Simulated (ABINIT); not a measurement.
# Band structure of GaP

GaP in the hexagonal space group P6₃mc, a = 3.842 Å and c = 6.333 Å. These bands were calculated in ABINIT with the LDA functional (a plane-wave cutoff of 1225 eV). Dots are the computed points. Zero is the top of the valence band.

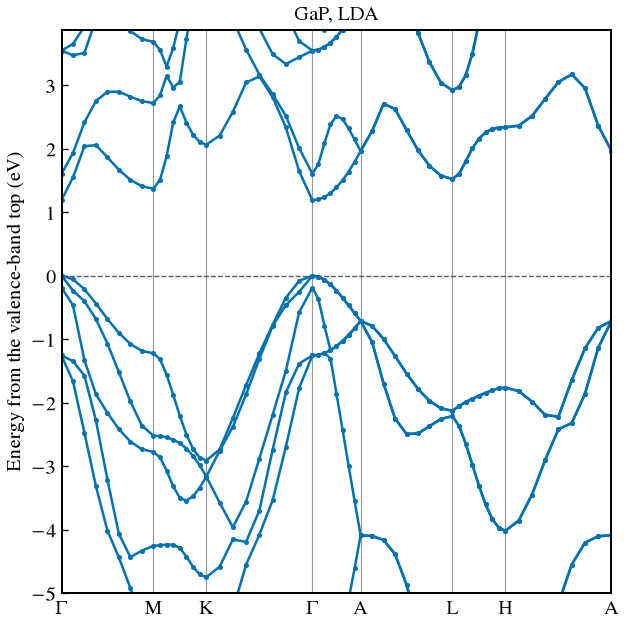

## Questions

1. Where on the path is the highest filled state?
2. Where is the bottom of the conduction band?
3. Is the gap on this path direct, and how large is it?

## Answers

1. At Γ.
2. At Γ.
3. Direct, 1.19 eV.

Gaps from LDA tend to fall short of measured ones, often by a third or more.

Measured cost of this study's runs, whether or not they are used above (ABINIT, LDA, GaP, 4 atoms, cutoff 45 Ha), all on 4 MPI ranks of Intel Xeon 6975P-C (Granite Rapids), shared host:

| run | k-mesh | wall time |
| --- | --- | --- |
| SCF | 6×6×4 | 1.9 min |
| bands | – | 2.6 min |

Each time is that of one step. Some steps read the files of earlier runs, which need not all be listed here.
